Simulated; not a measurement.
Single-point calculation of C10N

System: C10N (slab, 11 atoms in the cell).
Method: DFT, PBE, dispersion d3bj, plane waves, PAW, no spin polarisation.

The structure derives from a Materials Project entry.

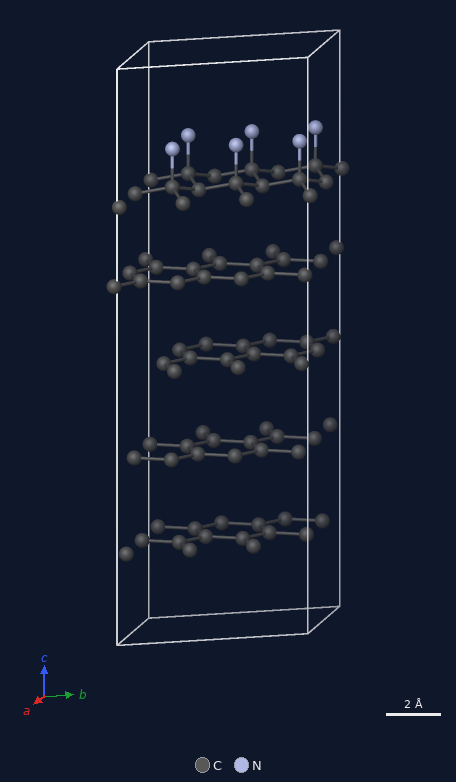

Figure 1. The structure (ball-and-stick view of the 2 × 3 repeat of the cell, with the vacuum cut short, seen slightly off an axis). Near neighbours in the crystal (not all of them lie inside the picture): C has 3 C at 1.42 to 1.46 Å; C has 3 C at 1.46 Å and 1 N at 1.45 Å; N has 1 C at 1.45 Å.

### Input file
```yaml
crystal:
  lattice:
    - [2.4655379968, 0.0, 0.0]
    - [-1.2327689984, 2.1341461181, 0.0]
    - [0.0, 0.0, 32.5979680033]
  atoms:
    - { symbol: C, position: [0.0833101796, 0.1666203592, 0.2607524494] }
    - { symbol: C, position: [0.4166898204, 0.8333796408, 0.2607524494] }
    - { symbol: C, position: [0.5833101796, 0.1666203592, 0.3650391026] }
    - { symbol: C, position: [0.9166898204, 0.8333796408, 0.3650391026] }
    - { symbol: C, position: [-0.0653553967, -0.1132166418, 0.4683707768] }
    - { symbol: C, position: [0.2679921133, 0.5535484682, 0.4683810811] }
    - { symbol: C, position: [0.6091536036, 0.2720933144, 0.5717020126] }
    - { symbol: C, position: [0.9425035887, 0.9388368732, 0.5718287061] }
    - { symbol: C, position: [-0.0196666411, 0.0322973993, 0.664647493] }
    - { symbol: C, position: [0.3138209611, 0.699244266, 0.6745969165] }
    - { symbol: "N", position: [0.3152269985, 0.7003814988, 0.7191807997] }
  symmetry: { detect: false }
basis:
  ecutwfc: 420
kpoints:
  mp_grid: { grid: [12, 12, 1] }
hamiltonian:
  xc: pbe
  dispersion: d3bj
scf:
  occupations: { method: gaussian, width: 0.1 }
output:
  forces: true
  eigenvalues: true
efield:
  axis: 3
  dipole_correction: true
  ramp_width: 0.04
```

Machine: 1 thread of Intel Xeon (Sapphire Rapids), 32 GiB of memory available, shared host.

Launch command:
```bash
dft run input.yaml --threads 1 --pin off --max-ram 2560MiB --backend cpu --events-out ev --progress --plain --runs-dir out
```

### Output
```
Engine: dft, x86_64-unknown-linux-gnu
Pseudopotentials: kind: paw
Pseudopotential: C, paw, valence charge 4, recommended cutoff 420 eV (normal), C.paw
Pseudopotential: N, paw, valence charge 5, recommended cutoff 420 eV (normal), N.paw
Functional definition: PBE
  parameter kappa = 0.804
  parameter beta = 0.06672455060314922
  exchange = pbe_x(kappa = kappa, mu = beta*pi^2/3)
  correlation = pbe_c(beta = beta)
Crystal: 11 atoms, lattice volume = 171.525 Å³
Basis set: ecut = 420 eV, 3239 PW (Γ), exchange–correlation on 36×36×450 points (8 copies of the dense FFT grid, shifted against one another)
Bands: 34, of which v1, the nominal top of the filled ones, is band 23 counted from 1 (22 counted from 0)
Symmetry: 1 space group operations
k-points: 74 of 144 (time reversal used)
Non-local potential: C, projectors of the file, l = 0: 2, l = 1: 2, l = 2: 1
Non-local potential: N, projectors of the file, l = 0: 2, l = 1: 2, l = 2: 1
PAW form: soft (Blöchl's): semilocal exchange-correlation on the pseudo side does not see the compensation charge
PAW one-centre angular grid: C, 110 points (default); XC on 64 Gauss nodes
PAW one-centre angular grid: N, 110 points (default); XC on 64 Gauss nodes
Initial density: superposition of atomic densities (neutral atoms: chi_scale 0, normalization atom), corrected by the library's trained network
Initial wavefunctions: pseudopotential atomic-orbital guess
Functional: x = pbe(κ = 0.804, μ = 0.2195149727645171), c = pbe(β = 0.06672455060314922)
SCF iter   1: F=—  HF=-2889.925403 eV  |F-HF|=—  |Δ(HF+E_count)|=         —  Δρ=7.63e-3  dr2=1.81e-1  ethr=1.77e-3  p=-0.074 e·Å  D=-7.82e-2 V/Å  ΔV_dip=2.55 eV  dr2_dipole=8.39e-2  V_vac-E_F(+/−)=6.86/4.31 eV  ⟨swp⟩=10.3  Hψ=15818  notcnv=0  defer=139
efield: sawtooth ramp at fractional position 0.9700 (placed from the atoms, in the widest stretch of the axis that holds none; the zero of the levels goes with the place), width 0.0400; the density the first Hamiltonian is built on has a dipole p = -0.074 e·Å; the dipole correction subtracts the counter field D = -7.82e-2 V/Å, which shifts the + side's vacuum level by +2.55 eV against the − side's; the planar-averaged density in the ramp window peaks in size at 2.0e-5 e/Å³
preconditioner: auto → LDOS  [metal: Δε(μ)=0.070 eV  Ē_g=15.046 eV  σ=0.100 eV  W_gap=0.37  n_scr=22 (ndim 8)  ℏωp=19.0 eV  f_vac=0.447  D(μ)=1.21/eV (n_scr^D=10)  β→1.0]
SCF iter   2: F=—  HF=-2889.910959 eV  |F-HF|=—  |Δ(HF+E_count)|=   1.44e-2  Δρ=3.94e-3  dr2=7.02e-2  ethr=4.03e-4  p=-0.071 e·Å  D=-7.54e-2 V/Å  ΔV_dip=2.46 eV  dr2_dipole=3.14e-2  V_vac-E_F(+/−)=6.70/4.24 eV  ⟨swp⟩=2.4  Hψ=4852  notcnv=0  defer=399
SCF iter   3: F=—  HF=-2889.902088 eV  |F-HF|=—  |Δ(HF+E_count)|=   8.87e-3  Δρ=1.18e-3  dr2=2.82e-3  ethr=1.56e-4  p=-0.074 e·Å  D=-7.77e-2 V/Å  ΔV_dip=2.53 eV  dr2_dipole=1.03e-6  V_vac-E_F(+/−)=6.83/4.30 eV  ⟨swp⟩=2.3  Hψ=3636  notcnv=0  defer=399
SCF iter   4: F=—  HF=-2889.901529 eV  |F-HF|=—  |Δ(HF+E_count)|=   5.59e-4  Δρ=3.35e-4  dr2=2.19e-4  ethr=6.27e-6  p=-0.074 e·Å  D=-7.82e-2 V/Å  ΔV_dip=2.55 eV  dr2_dipole=1.73e-6  V_vac-E_F(+/−)=6.83/4.28 eV  ⟨swp⟩=2.0  Hψ=3511  notcnv=0  defer=399
SCF iter   5: F=—  HF=-2889.901577 eV  |F-HF|=—  |Δ(HF+E_count)|=   4.87e-5  Δρ=1.30e-4  dr2=4.90e-5  ethr=4.86e-7  p=-0.074 e·Å  D=-7.84e-2 V/Å  ΔV_dip=2.56 eV  dr2_dipole=1.66e-6  V_vac-E_F(+/−)=6.83/4.28 eV  ⟨swp⟩=2.0  Hψ=3681  notcnv=0  defer=399
SCF iter   6: F=—  HF=-2889.901459 eV  |F-HF|=—  |Δ(HF+E_count)|=   1.19e-4  Δρ=4.45e-5  dr2=1.11e-5  ethr=1.09e-7  p=-0.074 e·Å  D=-7.86e-2 V/Å  ΔV_dip=2.56 eV  dr2_dipole=6.53e-7  V_vac-E_F(+/−)=6.83/4.27 eV  ⟨swp⟩=2.1  Hψ=3518  notcnv=0  defer=396
SCF iter   7: F=—  HF=-2889.901460 eV  |F-HF|=—  |Δ(HF+E_count)|=   1.01e-6  Δρ=1.50e-5  dr2=7.18e-7  ethr=2.46e-8  p=-0.074 e·Å  D=-7.85e-2 V/Å  ΔV_dip=2.56 eV  dr2_dipole=1.55e-7  V_vac-E_F(+/−)=6.83/4.27 eV  ⟨swp⟩=2.1  Hψ=2464  notcnv=0  defer=396
SCF iter   8: F=—  HF=-2889.901461 eV  |F-HF|=—  |Δ(HF+E_count)|=   1.23e-6  Δρ=6.57e-6  dr2=1.03e-7  ethr=2.22e-10  p=-0.074 e·Å  D=-7.85e-2 V/Å  ΔV_dip=2.56 eV  dr2_dipole=6.33e-10  V_vac-E_F(+/−)=6.83/4.27 eV  ⟨swp⟩=24.6  Hψ=18899  notcnv=0
SCF iter   9: F=-2889.901461 eV  HF=-2889.901461 eV  |F-HF|=6.42e-8  |Δ(HF+E_count)|=   4.29e-7  Δρ=2.30e-6  dr2=8.03e-9  ethr=2.22e-10  p=-0.074 e·Å  D=-7.85e-2 V/Å  ΔV_dip=2.56 eV  dr2_dipole=2.93e-11  V_vac-E_F(+/−)=6.83/4.27 eV  ⟨swp⟩=12.2  Hψ=10721  notcnv=0
SCF 1 converged in 9 iterations: F = -2889.901461 eV  dr2 = 8.03e-9
  greatest PAW one-centre occupation: 0.859 electrons in one spin orbital (limit 2), on the N atom at site 10 (counted from 0), in its partial waves of l = 0
SCF converged after 9 iterations
Free energy (F): -2889.901461 eV
Harris-Foulkes:  -2889.901461 eV  (|F-HF|=6.42e-8)
Internal energy: -2889.893848 eV  (E = F + TS)
E sigma→0 (E₀):  -2889.897655 eV
Entropy (-TS):   -0.007613 eV (-0.692 meV/atom)
Fermi energy:    1.512523 eV
Dipole field:    D = -0.078503 V/Å  (p = -0.074414 e·Å, saw-weighted, corrected)
Work function:   Φ+ = 6.8324 eV   Φ− = 4.2733 eV
Levels:          The Fermi level and band energies are counted from a zero that moves with the ramp; work functions are not
--- Per-component energies (eV) ---
  E_band       = -345.972360
  E_kinetic    = 1033.658126
  E_local      = -40481.356181  (includes V_loc(G=0)·N_el)
  E_nonlocal   = 320.756932
  E_hartree    = 19767.152072
  E_xc         = -538.668979
  E_vxc        = -668.817662  (∫ρ·V_xc dr)
  E_paw        = -1118.933017  (= ΣΔE_a)
  E_vpaw       = -85.114406  (= ΣTr[D̂ρ^β])
  E_aug_tail   = 0.000154  (compensation charges beyond the density's cutoff)
  E_efield     = 0.002921  (sawtooth field / dipole correction)
  E_vefield    = 0.599147  (∫n·V_field dr)
  E_ewald      = 18129.062998
  E_disp       = -1.568874  (pairwise vdW)
  E_smearing   = -0.007613  (= −TS)
  E_closure    = 0.000000  (closes the sum)
  Σ components = -2889.901461   (vs F -2889.901461, Δ=0.00e0)
--- Forces (eV/Å), atoms counted from 1 ---
  atom   1  C      0.00093728     0.00731119    -0.00073218
  atom   2  C     -0.00093643    -0.00478366     0.00321533
  atom   3  C      0.00028475     0.01060079    -0.01363673
  atom   4  C     -0.00079769    -0.00856418     0.01359110
  atom   5  C     -0.00011185    -0.00267460    -0.00138349
  atom   6  C      0.00005877     0.00106502    -0.00043256
  atom   7  C      0.00017103    -0.00004445    -0.00689668
  atom   8  C      0.00039477     0.00031960     0.00605222
  atom   9  C      0.00241528    -0.00231685     0.01718739
  atom  10  C      0.00222845    -0.00252313    -0.01151924
  atom  11  N     -0.00464434     0.00161048    -0.00542498
  max |Σ_I F_I| component: 2.02e-5 eV/Å
--- Band table (eV; the first three rows and the last of 74) ---
  k-point 0: bands = ["-20.5446", "-18.2804", "-18.0975", "-18.0086", "-17.9025", "-14.2046", "-6.9888", "-6.6235", "-6.1254", "-5.6872", "-5.2982", "-2.2644", "-2.2451", "-1.7629", "-1.7565", "-1.5376", "-1.5284", "-1.5243", "-1.5143", "-1.5003", "-1.4957", "0.7777", "3.1880", "3.1919", "5.0819", "6.2417", "6.6517", "7.6901", "7.9988", "8.5854", "8.9549", "8.9604", "9.3527", "9.6152"]
  k-point 1: bands = ["-20.3807", "-18.1157", "-17.9326", "-17.8446", "-17.7395", "-14.0710", "-6.7936", "-6.4310", "-5.9439", "-5.5149", "-5.1127", "-3.0409", "-2.5975", "-2.4088", "-2.1821", "-2.1673", "-2.1453", "-2.1026", "-1.8779", "-1.8642", "-1.8391", "0.8683", "2.8572", "3.1234", "5.3031", "6.4488", "6.8692", "7.8900", "8.2055", "8.7663", "9.0088", "9.5449", "9.5535", "9.7011"]
  k-point 2: bands = ["-19.8934", "-17.6236", "-17.4395", "-17.3544", "-17.2519", "-13.6861", "-6.2177", "-5.8629", "-5.4166", "-5.0308", "-4.8308", "-4.5513", "-4.0497", "-3.8277", "-3.8097", "-3.7776", "-3.3766", "-2.8983", "-2.6747", "-2.6600", "-2.6330", "0.6574", "2.2315", "2.9113", "5.9656", "7.0603", "7.5187", "8.4161", "8.7317", "8.9285", "9.4309", "9.6205", "9.8124", "9.8449"]
  k-point 73: bands = ["-16.1524", "-13.1421", "-12.9794", "-12.7923", "-12.7645", "-12.7412", "-11.9790", "-11.7494", "-11.7258", "-11.7034", "-10.3902", "-5.5760", "-5.1473", "-4.9241", "-4.9051", "-4.8836", "-3.6622", "-2.8101", "-1.3057", "-0.9565", "-0.8707", "-0.7203", "1.4154", "2.0076", "2.9242", "3.1667", "3.2412", "3.4564", "7.2120", "8.6347", "8.8404", "8.9143", "9.0148", "10.3162"]
```

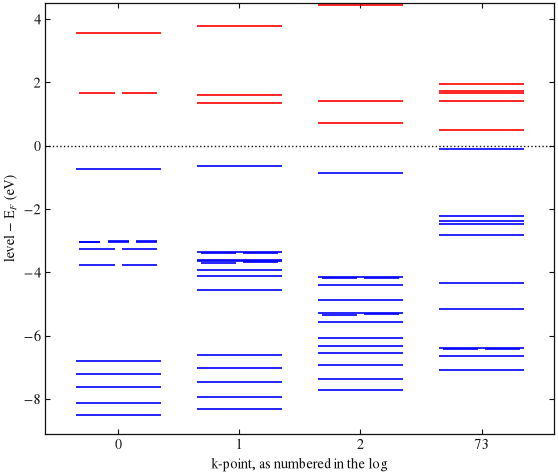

Figure 2. Kohn–Sham levels near the Fermi level (dotted) at the few k-points that the log prints; levels within 0.02 eV of each other stand side by side. The system is metallic on the full mesh.

### Key numbers

```csv
quantity,value
outcome,converged
electrons treated,45
free energy,−2889.9015 eV
Fermi energy,1.513 eV
gap on the k-point mesh,none (metallic)
largest force (length of the vector),0.018 eV/Å
wall time,38 s
peak memory,0.64 GiB
```

### Notes

Settings chosen away from the usual ones: crystal.symmetry set to {"detect": false}. The cell holds an odd number of electrons but the run has no spin polarisation, so it comes out as a metal.
